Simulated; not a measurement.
## WSiSe2: geometry relaxation (part 1 of 3)

WSiSe2 (slab, 4 atoms in the cell), computed with DFT PBE+D3(BJ), scalar-relativistic, plane waves, PAW, PAW set soft_1, spin-polarised.

The structure derives from an entry of the Crystallography Open Database. The input holds or restrains some coordinates. Forces given for the steps count only the free coordinates. Figures and captions count atoms from 1; the log counts them from 0 in places.

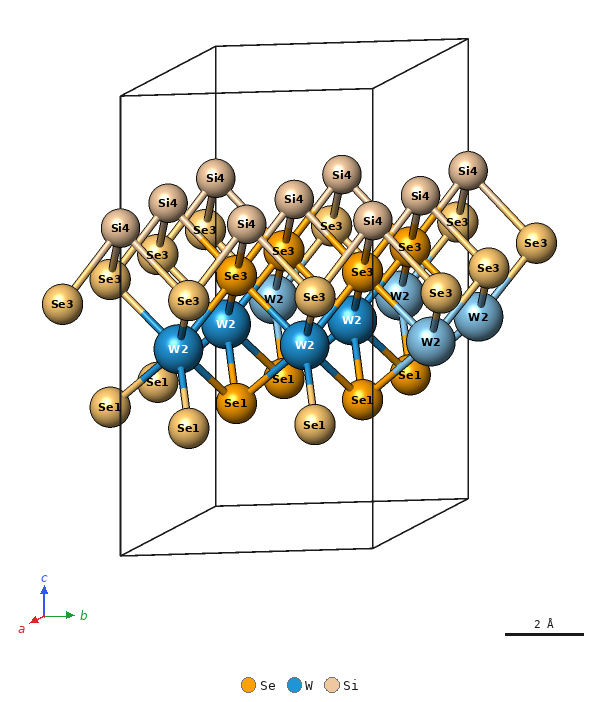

The starting structure (ball-and-stick view of the 2 × 2 repeat of the cell, with the vacuum cut short, seen slightly off an axis; neighbours outside the cell are drawn fainter; atoms are numbered from 1 in the order of the input). An atom can appear more than once, as a periodic image. Near neighbours in the periodic cell (some may lie outside the picture): Se has 3 W at 2.54 Å; W has 6 Se at 2.54 Å; Se has 3 Si at 2.59 Å and 3 W at 2.54 Å; Si has 3 Se at 2.59 Å.

**Summary**

```tsv
quantity	value
outcome	converged under the restraints of the input
electrons treated	50
free energy	−21960.8784 eV
work function, top face	4.28 eV
work function, bottom face	4.19 eV
Fermi energy	3.092 eV
gap on the k-point mesh	none (metallic)
net moment of the cell	0.09 μB
integrated absolute moment	0.09 μB
final volume	176.40 Å³
work function (upper face)	4.28 eV
largest force (length of the vector) at the end, held atoms and coordinates included	0.553 eV/Å
hardware	1 thread of Arm Neoverse V1, 24 GiB of memory available, shared host
wall time	3.4 min
peak memory	0.47 GiB
```

**Remarks**

Notes on the run: some starting moments were not kept; the exchange-correlation potential is rough where the density is thin. Spin–orbit coupling is left out, which matters for W.

**Input file**
```yaml
crystal:
  lattice:
    - [3.2854926884, 0.0, 0.0]
    - [-1.6427463442, 2.8453201321, 0.0]
    - [0.0, 0.0, 18.8693233336]
  atoms:
    - { symbol: Se, position: [0.3333333333, 0.6666666667, 0.2119842842] }
    - { symbol: W, position: [0.6666666667, 0.3333333333, 0.3012647336] }
    - { symbol: Se, position: [0.3333333333, 0.6666666667, 0.390545183] }
    - { symbol: Si, position: [1.0, 1.0, 0.4836537076], spin: 2.0 }
basis:
  ecutwfc: 420
kpoints:
  mp_grid: { grid: [9, 9, 1] }
hamiltonian:
  xc: pbe
  pseudopotentials: { kind: paw, paw: { folder: soft_1 } }
  dispersion: d3bj
scf:
  occupations: { method: gaussian, width: 0.05 }
output:
  forces: true
  eigenvalues: true
  populations: true
  write_density: true
  write_potential: true
  elf: true
  volumetric_format: npy
magnetization:
  spin_polarized: true
relax:
  adjacent_minimum: "off"
  f_tol: 0.025
  max_steps: 16
  constraints: [{ sites: [0, 1, 2] }, { sites: [3], fix: xy }]
efield:
  axis: 3
  dipole_correction: true
  ramp_width: 0.04
```

Command:
```bash
dft run input.yaml --threads 1 --pin off --max-ram 3072MiB --backend cpu --events-out ev --progress --plain --runs-dir out
```

**The program's output**
```
Engine: dft, aarch64-unknown-linux-gnu
Pseudopotentials: kind: paw
Pseudopotential: Se, paw, valence charge 16, recommended cutoff 420 eV (normal), [file]
Pseudopotential: W, paw, valence charge 14, recommended cutoff 420 eV (normal), [file]
Pseudopotential: Si, paw, valence charge 4, recommended cutoff 420 eV (normal), [file]
Functional definition: PBE
  parameter kappa = 0.804
  parameter beta = 0.06672455060314922
  exchange = pbe_x(kappa = kappa, mu = beta*pi^2/3)
  correlation = pbe_c(beta = beta)
Crystal: 4 atoms, lattice volume = 176.396 Å³
Basis set: ecut = 420 eV, 3519 PW (Γ), exchange–correlation on 48×48×256 points (8 copies of the dense FFT grid, shifted against one another)
Bands: 32, of which v1, the nominal top of the filled ones, is band 25 counted from 1 (24 counted from 0)
Symmetry: 6 space group operations
k-points: 12 of 81 (time reversal used)
Non-local potential: Se, projectors of the file, l = 0: 2, l = 1: 2, l = 2: 3, l = 3: 1
Non-local potential: W, projectors of the file, l = 0: 3, l = 1: 2, l = 2: 2, l = 3: 1
Non-local potential: Si, projectors of the file, l = 0: 2, l = 1: 2, l = 2: 1
PAW form: soft (Blöchl's): semilocal exchange-correlation on the pseudo side does not see the compensation charge
PAW one-centre angular grid: Se, 590 points (default); XC on 64 Gauss nodes
PAW one-centre angular grid: W, 590 points (default); XC on 64 Gauss nodes
PAW one-centre angular grid: Si, 110 points (default); XC on 64 Gauss nodes
Initial density: superposition of atomic densities (neutral atoms: chi_scale 0, normalization atom)
Starting moments: Σ|m| = 2 μB on 1 of 4 sites
Initial wavefunctions: pseudopotential atomic-orbital guess
Functional: x = pbe(κ = 0.804, μ = 0.2195149727645171), c = pbe(β = 0.06672455060314922)
iter 1 solved again at ethr=2.78e-3 eV; its pass at ethr=3.10e-3 eV (dr2=1.39e0 eV) is discarded
SCF iter   1: F=—  HF=-21959.838343 eV  |F-HF|=—  |Δ(HF+E_count)|=         —  Δρ=1.33e-2 (↑1.33e-2 ↓1.15e-2)  dr2=1.37e0  dr2_m=1.26e-1  M=0.922 μB ∫|m|=0.931 μB  β_m=0.56  ethr=2.78e-3  p=0.000 e·Å  D=4.51e-6 V/Å  ΔV_dip=-0.00 eV  dr2_dipole=6.51e-2  V_vac-E_F(+/−)=5.26/5.26 eV  ⟨swp⟩=1.0  Hψ=4931  notcnv=0
Mixer restart at iter 1: flushing history
efield: sawtooth ramp at fractional position 0.8278 (placed from the atoms, in the widest stretch of the axis that holds none; the zero of the levels goes with the place), width 0.0400; the density the first Hamiltonian is built on has a dipole p = 0.000 e·Å; the dipole correction subtracts the counter field D = 4.51e-6 V/Å, which shifts the + side's vacuum level by -0.00 eV against the − side's; the planar-averaged density in the ramp window peaks in size at 2.6e-6 e/Å³
preconditioner: auto → Resta (q_TF=auto, 2.211 Å⁻¹)  ε∞=3.1  [insulator: Δε(μ)=0.087 eV  Ē_g=9.117 eV  σ=0.050 eV  W_gap=0.55  n_scr=18 (ndim 8)  ℏωp=13.1 eV  f_vac=0.539  D(μ)=2.51/eV (n_scr^D=8)  ε∞_Penn≈3.1  vacuum switching on, ρ_ref=6.0e-3 e/Å³]
spin=Collinear: Resta preconditioning applied to the charge; magnetization (m = ρ↑ − ρ↓) channel mixes plain (no charge-response kernel on spin).
SCF iter   2: F=—  HF=-21960.029864 eV  |F-HF|=—  |Δ(HF+E_count)|=   1.92e-1  Δρ=1.07e-2 (↑9.61e-3 ↓1.07e-2)  dr2=8.35e-1  dr2_m=8.36e-2  M=0.312 μB ∫|m|=0.406 μB  β_m=0.36  ethr=2.74e-3  p=0.035 e·Å  D=3.56e-2 V/Å  ΔV_dip=-0.67 eV  dr2_dipole=2.93e-1  V_vac-E_F(+/−)=4.59/5.26 eV  ⟨swp⟩=2.9  Hψ=1291  notcnv=0  defer=15
preconditioner: auto → LDOS  [metal: Δε(μ)=0.048 eV  Ē_g=9.026 eV  σ=0.050 eV  W_gap=0.41  n_scr=18 (ndim 8)  ℏωp=13.1 eV  f_vac=0.539  D(μ)=3.35/eV (n_scr^D=10)]
spin=Collinear: LDOS preconditioning applied to the charge; magnetization (m = ρ↑ − ρ↓) channel mixes plain (no charge-response kernel on spin).
density mixer auto → msr1: a metal under ldos (density of states about μ 0.84 of a free-electron gas's, 18 screened modes)
SCF iter   3: F=—  HF=-21960.176505 eV  |F-HF|=—  |Δ(HF+E_count)|=   1.47e-1  Δρ=7.53e-3 (↑6.93e-3 ↓7.53e-3)  dr2=4.00e-1  dr2_m=4.99e-2  M=0.173 μB ∫|m|=0.290 μB  β_m=0.65  ethr=1.67e-3  p=0.009 e·Å  D=9.53e-3 V/Å  ΔV_dip=-0.18 eV  dr2_dipole=1.47e-1  V_vac-E_F(+/−)=4.51/4.69 eV  ⟨swp⟩=2.0  Hψ=1029  notcnv=0  defer=48
SCF iter   4: F=—  HF=-21960.374129 eV  |F-HF|=—  |Δ(HF+E_count)|=   1.98e-1  Δρ=1.95e-3 (↑1.95e-3 ↓1.74e-3)  dr2=7.47e-3  dr2_m=4.08e-3  M=0.030 μB ∫|m|=0.088 μB  β_m=0.70  ethr=8.00e-4  p=-0.028 e·Å  D=-2.92e-2 V/Å  ΔV_dip=0.55 eV  dr2_dipole=1.16e-3  V_vac-E_F(+/−)=4.50/3.95 eV  ⟨swp⟩=2.4  Hψ=1054  notcnv=0  defer=48
SCF iter   5: F=—  HF=-21960.392710 eV  |F-HF|=—  |Δ(HF+E_count)|=         —  Δρ=4.89e-4 (↑4.53e-4 ↓4.89e-4)  dr2=1.77e-3  dr2_m=2.38e-4  M=0.008 μB ∫|m|=0.019 μB  β_m=0.70  ethr=1.49e-5  p=-0.034 e·Å  D=-3.53e-2 V/Å  ΔV_dip=0.67 eV  dr2_dipole=3.23e-4  V_vac-E_F(+/−)=4.48/3.82 eV  ⟨swp⟩=3.3  Hψ=1614  notcnv=0  defer=49
SCF iter   6: F=—  HF=-21960.393247 eV  |F-HF|=—  |Δ(HF+E_count)|=   5.37e-4  Δρ=2.10e-4 (↑1.79e-4 ↓2.10e-4)  dr2=2.25e-4  dr2_m=4.77e-5  M=0.006 μB ∫|m|=0.010 μB  β_m=0.74  ethr=3.54e-6  p=-0.034 e·Å  D=-3.54e-2 V/Å  ΔV_dip=0.67 eV  dr2_dipole=4.34e-6  V_vac-E_F(+/−)=4.50/3.83 eV  ⟨swp⟩=2.2  Hψ=1028  notcnv=0  defer=44
SCF iter   7: F=—  HF=-21960.393361 eV  |F-HF|=—  |Δ(HF+E_count)|=   1.15e-4  Δρ=1.03e-4 (↑9.93e-5 ↓1.03e-4)  dr2=2.07e-4  dr2_m=8.66e-6  M=0.003 μB ∫|m|=0.006 μB  β_m=0.64  ethr=4.49e-7  p=-0.034 e·Å  D=-3.49e-2 V/Å  ΔV_dip=0.66 eV  dr2_dipole=4.06e-5  V_vac-E_F(+/−)=4.50/3.84 eV  ⟨swp⟩=2.2  Hψ=1070  notcnv=0  defer=44
SCF iter   8: F=—  HF=-21960.393359 eV  |F-HF|=—  |Δ(HF+E_count)|=   2.47e-6  Δρ=3.67e-5 (↑3.07e-5 ↓3.67e-5)  dr2=6.46e-6  dr2_m=1.37e-6  M=0.002 μB ∫|m|=0.003 μB  β_m=0.65  ethr=4.14e-7  p=-0.035 e·Å  D=-3.55e-2 V/Å  ΔV_dip=0.67 eV  dr2_dipole=2.63e-6  V_vac-E_F(+/−)=4.50/3.83 eV  ⟨swp⟩=2.0  Hψ=871  notcnv=0  defer=44
SCF iter   9: F=—  HF=-21960.393364 eV  |F-HF|=—  |Δ(HF+E_count)|=   4.69e-6  Δρ=2.03e-5 (↑1.79e-5 ↓2.03e-5)  dr2=6.01e-7  dr2_m=5.17e-7  M=0.001 μB ∫|m|=0.002 μB  β_m=0.74  ethr=1.29e-8  p=-0.034 e·Å  D=-3.53e-2 V/Å  ΔV_dip=0.67 eV  dr2_dipole=6.10e-8  V_vac-E_F(+/−)=4.50/3.83 eV  ⟨swp⟩=2.6  Hψ=1102  notcnv=0  defer=44
SCF iter  10: F=—  HF=-21960.393366 eV  |F-HF|=—  |Δ(HF+E_count)|=   2.24e-6  Δρ=7.27e-6 (↑7.27e-6 ↓7.16e-6)  dr2=6.63e-8  dr2_m=7.81e-8  M=0.000 μB ∫|m|=0.001 μB  β_m=0.78  ethr=1.20e-9  p=-0.034 e·Å  D=-3.52e-2 V/Å  ΔV_dip=0.66 eV  dr2_dipole=5.34e-9  V_vac-E_F(+/−)=4.50/3.83 eV  ⟨swp⟩=3.2  Hψ=1423  notcnv=0  defer=44
SCF iter  11: F=—  HF=-21960.393366 eV  |F-HF|=—  |Δ(HF+E_count)|=   2.06e-7  Δρ=2.85e-6 (↑2.85e-6 ↓2.36e-6)  dr2=2.92e-8  dr2_m=9.57e-9  M=0.000 μB ∫|m|=0.000 μB  β_m=0.81  ethr=1.33e-10  p=-0.034 e·Å  D=-3.52e-2 V/Å  ΔV_dip=0.66 eV  dr2_dipole=7.05e-9  V_vac-E_F(+/−)=4.50/3.83 eV  ⟨swp⟩=16.2  Hψ=6407  notcnv=0
SCF iter  12: F=-21960.393366 eV  HF=-21960.393366 eV  |F-HF|=8.96e-9  |Δ(HF+E_count)|=   5.00e-8  Δρ=1.19e-6 (↑1.19e-6 ↓9.27e-7)  dr2=1.05e-8  dr2_m=1.48e-9  M=0.000 μB ∫|m|=0.000 μB  ethr=5.83e-11  p=-0.034 e·Å  D=-3.52e-2 V/Å  ΔV_dip=0.66 eV  dr2_dipole=2.11e-9  V_vac-E_F(+/−)=4.50/3.83 eV  ⟨swp⟩=11.3  Hψ=5044  notcnv=0
WARN: the starting moments were not kept: the SCF closed with an absolute magnetisation of 1.0e-4 μB, where they sum to 2 μB in size (1 site). That is at most 0.1 of that sum. Measured as dr2_m measures the in/out step, that magnetisation stands 1.1e-9 eV from none, at or under the dr2_threshold of 1.6e-5 eV: it is no larger than a step whose dr2_m would equal this threshold. The system may hold no moment; this SCF shows only that its start led to no more than that. To try another start: raise the starting moments (crystal.atoms[].spin, magnetization.per_species, magnetization.initial_magnetization, or on a non-collinear deck that types none of these the spinor_matrix: blocks that start its atoms; where the total moment is fixed, keep their sum and leave initial_magnetization as it is; typed ones take the place of any that the run laid by itself, positive ones on a crystal's lanthanoids without a Hubbard term where scf.initial_density.shell_occupations: [] is typed) or, if the notice of its spin-set hold's release reads "site moments contracting" or "site moments show no strong build", lengthen the hold (scf.mixing.spin_hold: { on: { confirm: 4 } }). Each may lead to a state that holds a moment. A second SCF, from the converged charge density, with the starting moments and any scf.initial_density.shell_occupations laid on it anew, would have followed, and was not run: the deck does not ask for one (magnetization.retry_lost_moments is false, the default). To let it run, set magnetization.retry_lost_moments: true and run the deck again, where that key's refused combinations let it; where memory then withholds it, that run's warning says so.
WARN: dispersion: an atom stands within reach of a switch of its C6 between two reference coordination numbers of its element: through that C6 alone, e_disp changes by 0.025 eV or more while the distances to its neighbours run over a stretch of 0.05 Å that contains this geometry (sites counted from 0 in the run's list of atoms or, in a supercell that it derives, in that cell's: here a list of 4) — site 3 (Si): coordination number 3.088 (about 2.85 to 3.33 with every neighbour 0.05 Å farther or nearer), switch near 3.404 between the references 2.941 (weight 0.91) and 3.868 (weight 0.09), e_disp changing by some 0.03 eV. This is how the published method behaves, and the energy and the forces stay consistent. Where you compare this geometry's total energy with another's, compare their components.e_disp too, and, where the geometries are yours to choose, keep both on one side of the switch, which a site's coordination number tells: a relaxation that ends in reach of it can search the other side under relax.adjacent_minimum: search, except where no move that the cell, the constraints and the symmetry allow carries the atom there
SCF 1 converged in 12 iterations: F = -21960.393366 eV  dr2 = 1.05e-8
  greatest PAW one-centre occupation: 1.000 electrons in one spin orbital (limit 2), on the Se atom at site 2 (counted from 0), in its partial waves of l = 2
relax step   1: F+E_penalty+E_count = -21960.39336600 eV  Δ(F+E_penalty+E_count) = +0.000e0 eV  max|allowed force component| = 1.900e0 eV/Å  Δτ_max = 0.0000 Å  (12 SCF iters, dr2 threshold 1.56e-5 eV, accepted)
Initial density: handed on by an earlier stage of this run
Starting moments: Σ|m| = 2 μB on 1 of 4 sites; this step starts from the density that it was given
Initial wavefunctions: those handed on with the density
iter 1 solved again at ethr=3.42e-5 eV; its pass at ethr=3.10e-3 eV (dr2=1.71e-2 eV) is discarded
```
